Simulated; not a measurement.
# HfBe2: structure types compared, part 2 of 4

Which of 3 starting structures gives the lowest energy for HfBe2? Each is relaxed alike.

DFT PBE, scalar-relativistic, plane waves, PAW.

### 7 Relaxing cell and atoms (candidate B)

Input file input.yaml:

```yaml
crystal:
  lattice:
    - [3.9642307165, 0.0, 0.0]
    - [-1.9821153583, 3.433124507, 0.0]
    - [0.0, 0.0, 2.8428444983]
  atoms:
    - { symbol: Hf, position: [0.0, 0.0, 0.0] }
    - { symbol: Be, position: [0.3333333333, 0.6666666667, 0.4783] }
    - { symbol: Be, position: [0.6666666667, 0.3333333333, 0.5217] }
basis:
  ecutwfc: 420
kpoints:
  mp_grid: { grid: [12, 12, 16] }
hamiltonian:
  xc: pbe
scf:
  occupations: { method: gaussian, width: 0.1 }
output:
  forces: true
  stress: true
  eigenvalues: true
relax:
  adjacent_minimum: "off"
  f_tol: 0.01
  max_steps: 80
  cell: { stress_tol: 0.05 }
```

The run is started by

```console
dft run input.yaml --threads 1 --pin off --max-ram 2560MiB --backend cpu --events-out ev --progress --plain --runs-dir out
```

The program printed:

```text
Warning: RAYON_NUM_THREADS=1 ignored (pool sized by the plan → 1); use --threads N
Engine: dft, x86_64-unknown-linux-gnu
Pseudopotentials: kind: paw
Pseudopotential: Hf, paw, valence charge 26, recommended cutoff 420 eV (normal), Hf.paw
Pseudopotential: Be, paw, valence charge 2, recommended cutoff 420 eV (normal), Be.paw
Functional definition: PBE
  parameter kappa = 0.804
  parameter beta = 0.06672455060314922
  exchange = pbe_x(kappa = kappa, mu = beta*pi^2/3)
  correlation = pbe_c(beta = beta)
Crystal: 3 atoms, lattice volume = 38.690 Å³
Basis set: ecut = 420 eV, 777 PW (Γ), exchange–correlation on 54×54×40 points (8 copies of the dense FFT grid, shifted against one another)
Bands: 19, of which v1, the nominal top of the filled ones, is band 15 counted from 1 (14 counted from 0)
Symmetry: 12 space group operations
Space group: P-3m1 (ITA 164), of the structure as read, at distance tolerance 3.4e-5 Å
k-points: 255 of 2304
Non-local potential: Hf, projectors of the file, l = 0: 3, l = 1: 2, l = 2: 2, l = 3: 3
Non-local potential: Be, projectors of the file, l = 0: 2, l = 1: 2, l = 2: 1
PAW form: soft (Blöchl's): semilocal exchange-correlation on the pseudo side does not see the compensation charge
PAW one-centre angular grid: Hf, 590 points (default); XC on 64 Gauss nodes
PAW one-centre angular grid: Be, 110 points (default); XC on 64 Gauss nodes
Initial density: superposition of atomic densities (neutral atoms: chi_scale 0, normalization atom), corrected by the library's trained network
Initial wavefunctions: pseudopotential atomic-orbital guess
Functional: x = pbe(κ = 0.804, μ = 0.2195149727645171), c = pbe(β = 0.06672455060314922)
SCF iter   1: F=—  HF=-15907.098468 eV  |F-HF|=—  |Δ(HF+E_count)|=         —  Δρ=5.37e-3  dr2=9.40e-3  ethr=1.77e-3  ⟨swp⟩=5.0  Hψ=20735  notcnv=0
preconditioner: auto → none  [metal: Δε(μ)=0.006 eV  Ē_g=16.214 eV  σ=0.100 eV  W_gap=0.04  n_scr=8 (ndim 8)  ℏωp=31.6 eV  f_vac=0.000  D(μ)=1.84/eV (n_scr^D=20)  sad-step TF]
SCF iter   2: F=—  HF=-15907.097210 eV  |F-HF|=—  |Δ(HF+E_count)|=   1.26e-3  Δρ=3.17e-3  dr2=3.41e-3  ethr=3.13e-5  ⟨swp⟩=1.0  Hψ=6887  notcnv=0
SCF iter   3: F=—  HF=-15907.096720 eV  |F-HF|=—  |Δ(HF+E_count)|=   4.90e-4  Δρ=6.00e-4  dr2=2.10e-4  ethr=1.14e-5  ⟨swp⟩=2.5  Hψ=8144  notcnv=0  defer=4
SCF iter   4: F=—  HF=-15907.096540 eV  |F-HF|=—  |Δ(HF+E_count)|=   1.80e-4  Δρ=2.03e-4  dr2=6.97e-6  ethr=7.01e-7  ⟨swp⟩=2.0  Hψ=8679  notcnv=0
SCF iter   5: F=—  HF=-15907.096513 eV  |F-HF|=—  |Δ(HF+E_count)|=   2.74e-5  Δρ=3.42e-5  dr2=6.01e-7  ethr=2.32e-8  ⟨swp⟩=2.0  Hψ=7894  notcnv=0
SCF iter   6: F=-15907.096513 eV  HF=-15907.096513 eV  |F-HF|=1.64e-8  |Δ(HF+E_count)|=   1.69e-7  Δρ=6.09e-6  dr2=1.88e-8  ethr=3.33e-10  ⟨swp⟩=5.4  Hψ=21901  notcnv=0
SCF 1 converged in 6 iterations: F = -15907.096513 eV  dr2 = 1.88e-8
relax step   1: F+E_penalty+E_count = -15907.09651259 eV  Δ(F+E_penalty+E_count) = +0.000e0 eV  max|allowed force component| = 3.979e-1 eV/Å  Δτ_max = 0.0000 Å  P = +3.535 GPa  Ω = 38.690 Å³  (6 SCF iters, dr2 threshold 1.00e-7 eV, accepted)
Crystal: 3 atoms, lattice volume = 39.760 Å³
Basis set: ecut = 420 eV, 753 PW (Γ), exchange–correlation on 54×54×40 points (8 copies of the dense FFT grid, shifted against one another)
Initial density: handed on by an earlier stage of this run
Initial wavefunctions: those handed on with the density
iter 1 solved again at ethr=3.65e-5 eV; its pass at ethr=3.10e-3 eV (dr2=1.09e-2 eV) is discarded
SCF iter   1: F=—  HF=-15907.291141 eV  |F-HF|=—  |Δ(HF+E_count)|=         —  Δρ=4.42e-3  dr2=1.13e-2  ethr=3.65e-5  ⟨swp⟩=1.9  Hψ=30719  notcnv=0
preconditioner: auto → none  [metal: Δε(μ)=0.002 eV  Ē_g=16.194 eV  σ=0.100 eV  W_gap=0.01  n_scr=8 (ndim 8)  ℏωp=31.2 eV  f_vac=0.000  D(μ)=2.00/eV (n_scr^D=20)]
SCF iter   2: F=—  HF=-15907.288241 eV  |F-HF|=—  |Δ(HF+E_count)|=   2.90e-3  Δρ=1.69e-3  dr2=9.96e-4  ethr=3.65e-5  ⟨swp⟩=2.0  Hψ=5904  notcnv=0
SCF iter   3: F=—  HF=-15907.288038 eV  |F-HF|=—  |Δ(HF+E_count)|=   2.03e-4  Δρ=8.41e-4  dr2=1.40e-4  ethr=3.32e-6  ⟨swp⟩=2.0  Hψ=8541  notcnv=0
SCF iter   4: F=—  HF=-15907.288089 eV  |F-HF|=—  |Δ(HF+E_count)|=   5.14e-5  Δρ=3.46e-4  dr2=1.92e-5  ethr=4.68e-7  ⟨swp⟩=2.0  Hψ=7472  notcnv=0
SCF iter   5: F=—  HF=-15907.288091 eV  |F-HF|=—  |Δ(HF+E_count)|=   1.38e-6  Δρ=8.38e-5  dr2=9.02e-7  ethr=6.40e-8  ⟨swp⟩=2.0  Hψ=8648  notcnv=0
SCF iter   6: F=-15907.288091 eV  HF=-15907.288091 eV  |F-HF|=3.83e-9  |Δ(HF+E_count)|=   6.67e-7  Δρ=1.21e-5  dr2=2.19e-8  ethr=1.00e-9  ⟨swp⟩=6.3  Hψ=23382  notcnv=0
SCF 2 converged in 6 iterations: F = -15907.288091 eV  dr2 = 2.19e-8
relax step   2: F+E_penalty+E_count = -15907.28809124 eV  Δ(F+E_penalty+E_count) = -1.916e-1 eV  max|allowed force component| = 9.835e-2 eV/Å  Δτ_max = 0.0475 Å  P = -0.415 GPa  Ω = 39.760 Å³  energy of the carried Pulay correction = -3.086e-4 eV  (6 SCF iters, dr2 threshold 3.00e-7 eV, accepted)
Crystal: 3 atoms, lattice volume = 39.618 Å³
Basis set: ecut = 420 eV, 755 PW (Γ), exchange–correlation on 54×54×40 points (8 copies of the dense FFT grid, shifted against one another)
iter 1 solved again at ethr=6.54e-5 eV; its pass at ethr=3.10e-3 eV (dr2=1.96e-2 eV) is discarded
SCF iter   1: F=—  HF=-15907.395376 eV  |F-HF|=—  |Δ(HF+E_count)|=         —  Δρ=5.19e-3  dr2=2.01e-2  ethr=6.54e-5  ⟨swp⟩=2.0  Hψ=34325  notcnv=0
preconditioner: auto → none  [metal: Δε(μ)=0.011 eV  Ē_g=16.218 eV  σ=0.100 eV  W_gap=0.06  n_scr=8 (ndim 8)  ℏωp=31.2 eV  f_vac=0.000  D(μ)=1.65/eV (n_scr^D=8)]
SCF iter   2: F=—  HF=-15907.389424 eV  |F-HF|=—  |Δ(HF+E_count)|=   5.95e-3  Δρ=1.66e-3  dr2=1.42e-3  ethr=6.54e-5  ⟨swp⟩=2.0  Hψ=6051  notcnv=0
SCF iter   3: F=—  HF=-15907.388985 eV  |F-HF|=—  |Δ(HF+E_count)|=   4.39e-4  Δρ=7.15e-4  dr2=8.86e-5  ethr=4.74e-6  ⟨swp⟩=2.0  Hψ=8071  notcnv=0
SCF iter   4: F=—  HF=-15907.389174 eV  |F-HF|=—  |Δ(HF+E_count)|=   1.89e-4  Δρ=3.10e-4  dr2=1.16e-5  ethr=2.95e-7  ⟨swp⟩=2.0  Hψ=8089  notcnv=0  defer=4
SCF iter   5: F=—  HF=-15907.389177 eV  |F-HF|=—  |Δ(HF+E_count)|=   3.02e-6  Δρ=6.85e-5  dr2=5.40e-7  ethr=3.87e-8  ⟨swp⟩=2.2  Hψ=8202  notcnv=0  defer=1
SCF iter   6: F=-15907.389177 eV  HF=-15907.389177 eV  |F-HF|=2.65e-8  |Δ(HF+E_count)|=   2.26e-7  Δρ=8.87e-6  dr2=1.17e-8  ethr=1.00e-9  ⟨swp⟩=6.9  Hψ=25893  notcnv=0
SCF 3 converged in 6 iterations: F = -15907.389177 eV  dr2 = 1.17e-8
relax step   3: F+E_penalty+E_count = -15907.38917717 eV  Δ(F+E_penalty+E_count) = -1.011e-1 eV  max|allowed force component| = 5.597e-2 eV/Å  Δτ_max = 0.0218 Å  P = -0.593 GPa  Ω = 39.618 Å³  energy of the carried Pulay correction = -2.683e-4 eV  (6 SCF iters, dr2 threshold 3.00e-7 eV, accepted)
Crystal: 3 atoms, lattice volume = 39.330 Å³
Basis set: ecut = 420 eV, 767 PW (Γ), exchange–correlation on 54×54×40 points (8 copies of the dense FFT grid, shifted against one another)
iter 1 solved again at ethr=1.64e-5 eV; its pass at ethr=3.10e-3 eV (dr2=4.92e-3 eV) is discarded
SCF iter   1: F=—  HF=-15907.403110 eV  |F-HF|=—  |Δ(HF+E_count)|=         —  Δρ=2.42e-3  dr2=4.36e-3  ethr=1.64e-5  ⟨swp⟩=2.0  Hψ=33854  notcnv=0
preconditioner: auto → none  [metal: Δε(μ)=0.016 eV  Ē_g=16.265 eV  σ=0.100 eV  W_gap=0.09  n_scr=8 (ndim 8)  ℏωp=31.3 eV  f_vac=0.000  D(μ)=1.43/eV (n_scr^D=8)]
SCF iter   2: F=—  HF=-15907.401785 eV  |F-HF|=—  |Δ(HF+E_count)|=   1.33e-3  Δρ=7.26e-4  dr2=2.90e-4  ethr=1.45e-5  ⟨swp⟩=2.0  Hψ=5947  notcnv=0
SCF iter   3: F=—  HF=-15907.401960 eV  |F-HF|=—  |Δ(HF+E_count)|=   1.75e-4  Δρ=3.04e-4  dr2=1.71e-5  ethr=9.67e-7  ⟨swp⟩=2.0  Hψ=7194  notcnv=0
SCF iter   4: F=—  HF=-15907.401960 eV  |F-HF|=—  |Δ(HF+E_count)|=   4.72e-8  Δρ=1.18e-4  dr2=1.81e-6  ethr=5.71e-8  ⟨swp⟩=2.0  Hψ=8596  notcnv=0
SCF iter   5: F=-15907.401960 eV  HF=-15907.401960 eV  |F-HF|=6.44e-9  |Δ(HF+E_count)|=   2.63e-7  Δρ=2.15e-5  dr2=6.78e-8  ethr=1.00e-9  ⟨swp⟩=6.9  Hψ=26997  notcnv=0
SCF 4 converged in 5 iterations: F = -15907.401960 eV  dr2 = 6.78e-8
relax step   4: F+E_penalty+E_count = -15907.40196032 eV  Δ(F+E_penalty+E_count) = -1.278e-2 eV  max|allowed force component| = 6.228e-3 eV/Å  Δτ_max = 0.0068 Å  P = +0.106 GPa  Ω = 39.330 Å³  energy of the carried Pulay correction = -1.858e-4 eV  (5 SCF iters, dr2 threshold 3.00e-7 eV, accepted)
Crystal: 3 atoms, lattice volume = 39.353 Å³
iter 1 solved again at ethr=1.25e-8 eV; its pass at ethr=3.10e-3 eV (dr2=3.75e-6 eV) is discarded
SCF iter   1: F=—  HF=-15907.401715 eV  |F-HF|=—  |Δ(HF+E_count)|=         —  Δρ=9.28e-5  dr2=4.35e-6  ethr=1.25e-8  ⟨swp⟩=3.0  Hψ=31484  notcnv=0
preconditioner: auto → none  [metal: Δε(μ)=0.031 eV  Ē_g=16.285 eV  σ=0.100 eV  W_gap=0.17  n_scr=8 (ndim 8)  ℏωp=31.3 eV  f_vac=0.000  D(μ)=1.42/eV (n_scr^D=8)]
SCF iter   2: F=—  HF=-15907.401980 eV  |F-HF|=—  |Δ(HF+E_count)|=   2.65e-4  Δρ=3.34e-5  dr2=2.53e-7  ethr=1.25e-8  ⟨swp⟩=2.0  Hψ=5867  notcnv=0
SCF iter   3: F=-15907.401980 eV  HF=-15907.401980 eV  |F-HF|=3.00e-9  |Δ(HF+E_count)|=   1.16e-8  Δρ=1.03e-5  dr2=1.80e-8  ethr=3.36e-10  ⟨swp⟩=6.6  Hψ=25773  notcnv=0
SCF 5 converged in 3 iterations: F = -15907.401980 eV  dr2 = 1.80e-8
relax step   5: F+E_penalty+E_count = -15907.40198034 eV  Δ(F+E_penalty+E_count) = -2.002e-5 eV  max|allowed force component| = 8.802e-4 eV/Å  Δτ_max = 0.0009 Å  P = +0.028 GPa  Ω = 39.353 Å³  energy of the carried Pulay correction = -1.923e-4 eV  (3 SCF iters, dr2 threshold 1.01e-7 eV, accepted)
Basis set: ecut = 420 eV, 767 PW (Γ), exchange–correlation on 54×54×48 points (8 copies of the dense FFT grid, shifted against one another)
Initial wavefunctions: pseudopotential atomic-orbital guess (no wavefunctions were taken with the density)
iter 1 solved again at ethr=1.43e-8 eV; its pass at ethr=3.10e-3 eV (dr2=4.28e-6 eV) is discarded
SCF iter   1: F=—  HF=-15907.403187 eV  |F-HF|=—  |Δ(HF+E_count)|=         —  Δρ=1.44e-4  dr2=1.23e-6  ethr=1.43e-8  ⟨swp⟩=3.1  Hψ=34006  notcnv=0
preconditioner: auto → none  [metal: Δε(μ)=0.031 eV  Ē_g=16.284 eV  σ=0.100 eV  W_gap=0.17  n_scr=8 (ndim 8)  ℏωp=31.3 eV  f_vac=0.000  D(μ)=1.42/eV (n_scr^D=8)]
SCF iter   2: F=—  HF=-15907.403187 eV  |F-HF|=—  |Δ(HF+E_count)|=   2.14e-7  Δρ=9.26e-5  dr2=1.09e-6  ethr=4.09e-9  ⟨swp⟩=2.1  Hψ=8699  notcnv=0
SCF iter   3: F=—  HF=-15907.403187 eV  |F-HF|=—  |Δ(HF+E_count)|=   6.28e-7  Δρ=3.73e-5  dr2=1.79e-7  ethr=3.65e-9  ⟨swp⟩=2.0  Hψ=8676  notcnv=0
SCF iter   4: F=—  HF=-15907.403188 eV  |F-HF|=—  |Δ(HF+E_count)|=   1.72e-7  Δρ=1.13e-5  dr2=1.52e-8  ethr=5.97e-10  ⟨swp⟩=2.0  Hψ=8068  notcnv=0
SCF iter   5: F=—  HF=-15907.403188 eV  |F-HF|=—  |Δ(HF+E_count)|=   2.24e-8  Δρ=2.45e-6  dr2=3.58e-10  ethr=5.05e-11  ⟨swp⟩=2.0  Hψ=5913  notcnv=0
SCF iter   6: F=-15907.403188 eV  HF=-15907.403188 eV  |F-HF|=7.28e-12  |Δ(HF+E_count)|=   1.64e-9  Δρ=2.62e-7  dr2=1.33e-11  ethr=1.00e-12  ⟨swp⟩=4.3  Hψ=25337  notcnv=0
SCF 6 converged in 6 iterations: F = -15907.403188 eV  dr2 = 1.33e-11
relax step   6: F+E_penalty+E_count = -15907.40318768 eV  Δ(F+E_penalty+E_count) = -1.207e-3 eV  max|allowed force component| = 8.766e-4 eV/Å  Δτ_max = 0.0000 Å  P = +0.059 GPa  Ω = 39.353 Å³  stress off target by 1.46e-1 GPa  SCF on the basis re-selected at this cell (its energy is not comparable with the rows above)  (6 SCF iters)
basis re-selected at this cell: Δ(F+E_penalty+E_count) = -1.207e-3 eV, ΔP = +0.032 GPa vs the last step (what re-selecting the basis moved, of the pressure what is left beyond the Pulay correction that the steps carried, after the strain that the cell walked since its last selection, with what the two solves' SCF thresholds leave and, on support functions, any second-order correction that the steps lacked; it is no measure of the basis error at this ecutwfc). The dense FFT grid was sized anew with the basis: this SCF ran on 27×27×24 points, the steps before it on 27×27×20, so part of this shift can come from that change (see relax.cell in the input reference). This SCF's stress stands 1.46e-1 GPa from its target on what of the cell is left free (relax.cell.stress_tol is 5.00e-2 GPa) and its largest allowed force component is 8.77e-4 eV/Å (relax.f_tol is 1.00e-2 eV/Å): not within both, so this SCF does not close the relaxation
Crystal: 3 atoms, lattice volume = 39.369 Å³
Basis set: ecut = 420 eV, 791 PW (Γ), exchange–correlation on 54×54×48 points (8 copies of the dense FFT grid, shifted against one another)
iter 1 solved again at ethr=6.07e-9 eV; its pass at ethr=3.10e-3 eV (dr2=1.82e-6 eV) is discarded
SCF iter   1: F=—  HF=-15907.403199 eV  |F-HF|=—  |Δ(HF+E_count)|=         —  Δρ=5.80e-5  dr2=2.32e-6  ethr=6.07e-9  ⟨swp⟩=2.1  Hψ=25518  notcnv=0
preconditioner: auto → none  [metal: Δε(μ)=0.034 eV  Ē_g=16.283 eV  σ=0.100 eV  W_gap=0.19  n_scr=8 (ndim 8)  ℏωp=31.3 eV  f_vac=0.000  D(μ)=1.41/eV (n_scr^D=8)]
SCF iter   2: F=-15907.403196 eV  HF=-15907.403196 eV  |F-HF|=1.56e-8  |Δ(HF+E_count)|=   2.37e-6  Δρ=1.36e-5  dr2=4.54e-8  ethr=1.77e-10  ⟨swp⟩=3.5  Hψ=20973  notcnv=0
SCF 7 converged in 2 iterations: F = -15907.403196 eV  dr2 = 4.54e-8
relax step   7: F+E_penalty+E_count = -15907.40319618 eV  Δ(F+E_penalty+E_count) = -8.502e-6 eV  max|allowed force component| = 5.232e-5 eV/Å  Δτ_max = 0.0001 Å  P = +0.003 GPa  Ω = 39.369 Å³  energy of the carried Pulay correction = -4.572e-6 eV  (2 SCF iters, dr2 threshold 5.30e-8 eV, accepted)
iter 1 solved again at ethr=1.06e-8 eV; its pass at ethr=3.10e-3 eV (dr2=3.17e-6 eV) is discarded
SCF iter   1: F=—  HF=-15907.403201 eV  |F-HF|=—  |Δ(HF+E_count)|=         —  Δρ=1.37e-5  dr2=4.41e-8  ethr=1.06e-8  ⟨swp⟩=3.1  Hψ=34393  notcnv=0
preconditioner: auto → none  [metal: Δε(μ)=0.034 eV  Ē_g=16.282 eV  σ=0.100 eV  W_gap=0.19  n_scr=8 (ndim 8)  ℏωp=31.3 eV  f_vac=0.000  D(μ)=1.41/eV (n_scr^D=8)]
SCF iter   2: F=—  HF=-15907.403200 eV  |F-HF|=—  |Δ(HF+E_count)|=   1.50e-6  Δρ=6.34e-6  dr2=4.49e-9  ethr=1.47e-10  ⟨swp⟩=2.1  Hψ=7211  notcnv=0
SCF iter   3: F=—  HF=-15907.403200 eV  |F-HF|=—  |Δ(HF+E_count)|=   2.99e-9  Δρ=1.78e-6  dr2=3.91e-10  ethr=1.50e-11  ⟨swp⟩=2.6  Hψ=8593  notcnv=0
SCF iter   4: F=-15907.403200 eV  HF=-15907.403200 eV  |F-HF|=1.46e-11  |Δ(HF+E_count)|=  3.57e-10  Δρ=1.92e-7  dr2=2.53e-11  ethr=1.00e-12  ⟨swp⟩=4.0  Hψ=24608  notcnv=0
SCF 8 converged in 4 iterations: F = -15907.403200 eV  dr2 = 2.53e-11
relax step   8: F+E_penalty+E_count = -15907.40319965 eV  Δ(F+E_penalty+E_count) = -3.469e-6 eV  max|allowed force component| = 4.913e-5 eV/Å  Δτ_max = 0.0000 Å  P = +0.003 GPa  Ω = 39.369 Å³  stress off target by 8.02e-3 GPa  SCF on the basis re-selected at this cell (its energy is not comparable with the rows above)  (4 SCF iters)
basis re-selected at this cell: Δ(F+E_penalty+E_count) = -3.469e-6 eV, ΔP = -0.000 GPa vs the last step (what re-selecting the basis moved, of the pressure what is left beyond the Pulay correction that the steps carried, after the strain that the cell walked since its last selection, with what the two solves' SCF thresholds leave and, on support functions, any second-order correction that the steps lacked; it is no measure of the basis error at this ecutwfc). This SCF's stress stands 8.02e-3 GPa from its target on what of the cell is left free (relax.cell.stress_tol is 5.00e-2 GPa) and its largest allowed force component is 4.91e-5 eV/Å (relax.f_tol is 1.00e-2 eV/Å): within both
SCF converged after 4 iterations
Free energy (F): -15907.403200 eV
Harris-Foulkes:  -15907.403200 eV  (|F-HF|=1.46e-11)
Internal energy: -15907.396148 eV  (E = F + TS)
E sigma→0 (E₀):  -15907.399674 eV
Entropy (-TS):   -0.007052 eV (-2.351 meV/atom)
Fermi energy:    13.473189 eV
--- Per-component energies (eV) ---
  E_band       = -75.144337
  E_kinetic    = 461.805649
  E_local      = -6202.426617  (includes V_loc(G=0)·N_el)
  E_nonlocal   = -1234.596166
  E_hartree    = 2892.843316
  E_xc         = -338.401248
  E_vxc        = -306.231078  (∫ρ·V_xc dr)
  E_paw        = -7046.546427  (= ΣΔE_a)
  E_vpaw       = 1420.617622  (= ΣTr[D̂ρ^β])
  E_aug_tail   = -0.000003  (compensation charges beyond the density's cutoff)
  E_ewald      = -4440.074652
  E_smearing   = -0.007052  (= −TS)
  E_closure    = -0.000000  (closes the sum)
  Σ components = -15907.403200   (vs F -15907.403200, Δ=0.00e0)
--- Forces (eV/Å), atoms counted from 1 ---
  atom   1  Hf     0.00000000     0.00000000     0.00000000
  atom   2  Be    -0.00000000     0.00000000     0.00004913
  atom   3  Be     0.00000000    -0.00000000    -0.00004913
  max |Σ_I F_I| component: 2.31e-18 eV/Å
--- Stress (GPa, compression-positive) ---
        0.000632      -0.000000       0.000000
       -0.000000       0.000632       0.000000
       -0.000000       0.000000       0.008022
  P = ⅓ Tr σ = 0.0031 GPa (0.031 kbar)
--- Band table (eV; the first three rows and the last of 255) ---
  k-point 0: bands = ["-47.7917", "-16.4547", "-16.4547", "-16.1941", "2.2082", "2.2323", "2.2462", "2.2462", "2.2533", "2.2533", "2.2880", "5.4353", "12.4655", "12.4655", "13.0511", "17.1976", "18.0050", "18.0050", "19.1505"]
  k-point 1: bands = ["-47.7910", "-16.4530", "-16.4530", "-16.2107", "2.2082", "2.2324", "2.2456", "2.2456", "2.2545", "2.2545", "2.2862", "5.5039", "12.5178", "12.5178", "13.0321", "17.1220", "17.4184", "17.4184", "19.5956"]
  k-point 2: bands = ["-47.7889", "-16.4481", "-16.4481", "-16.2576", "2.2083", "2.2324", "2.2438", "2.2438", "2.2578", "2.2578", "2.2812", "5.7057", "12.6742", "12.6742", "12.9266", "16.5736", "16.5736", "17.0121", "19.5663"]
  k-point 254: bands = ["-47.7689", "-16.5927", "-16.4858", "-16.4858", "2.2169", "2.2255", "2.2374", "2.2374", "2.2545", "2.2804", "2.2804", "9.9200", "9.9200", "12.4809", "12.4809", "12.7646", "16.7032", "19.7956", "19.7956"]
--- Relaxed structure (6 steps of the walk, 6 accepted, 2 SCFs on fresh bases) ---
  F+E_penalty+E_count = -15907.40319965 eV   max|allowed force component| = 4.913e-5 eV/Å   (the final SCF, on the basis selected at the relaxed cell)
  cell:  # Å, volume = 39.3691 Å³
    - [3.7778549788508853, 2.7510394617369677e-11, 3.664097475910967e-34]
    - [-1.8889274894492671, 3.2717183834846346, -7.026833389378448e-34]
    - [-1.3560480510575191e-33, 1.2956184544256368e-33, 3.185186030833475]
  atoms:
    - { symbol: Hf, position: [-7.713951651674228e-34, -1.2680589171977932e-34, 1.2712644830835754e-20] }
    - { symbol: Be, position: [0.33333333333333337, 0.6666666666666669, 0.49999772375970575] }
    - { symbol: Be, position: [0.6666666666666666, 0.33333333333333337, 0.5000022762402946] }
```

It took 40 s on 1 thread of Intel Xeon 6975P-C (Granite Rapids), shared host; peak memory 0.52 GiB.

Relaxation path:

| step | E - E(step 1) (eV/cell) | largest force component (eV/Å) | pressure (GPa) | volume (Å³) |
| --- | --- | --- | --- | --- |
| 1 | 0.0000 | 0.3979 | 3.53 | 38.69 |
| 2 | -0.1916 | 0.0984 | -0.41 | 39.76 |
| 3 | -0.2927 | 0.0560 | -0.59 | 39.62 |
| 4 | -0.3054 | 0.0062 | 0.11 | 39.33 |
| 5 | -0.3055 | 0.0009 | 0.03 | 39.35 |
| 6 | -0.3067 | 0.0009 | 0.06 | 39.35 |
| 7 | -0.3067 | 0.0001 | 0.00 | 39.37 |
| 8 | -0.3067 | 0.0000 | 0.00 | 39.37 |

Step 1 is the start. Steps 6, 8 each repeat the geometry before them on a plane-wave basis chosen anew, so the energy can jump there without any move.

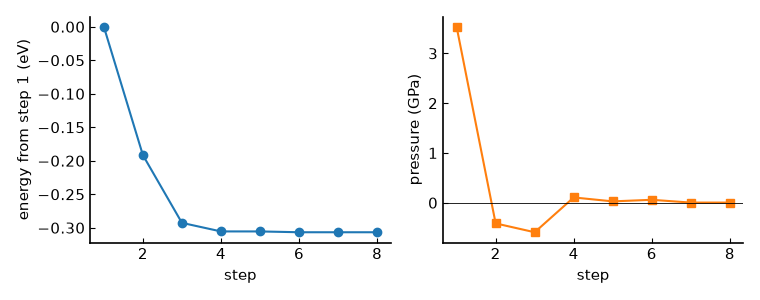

Energy and pressure along the relaxation.

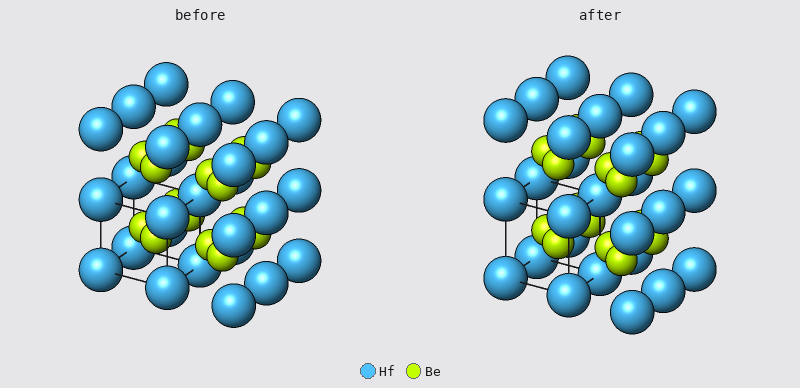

Before and after, at one scale.

|  | before | after | change |
| --- | --- | --- | --- |
| a (Å) | 3.964 | 3.778 | -4.7 % |
| b (Å) | 3.964 | 3.778 | -4.7 % |
| c (Å) | 2.843 | 3.185 | +12.0 % |
| volume (Å³/atom) | 12.90 | 13.12 | +1.8 % |
| shortest distance (Å) | 2.292 | 2.181 | -4.8 % |
| space group (0.01 Å) | P-3m1 | P6/mmm | changed |

[end of part 2 of 4]
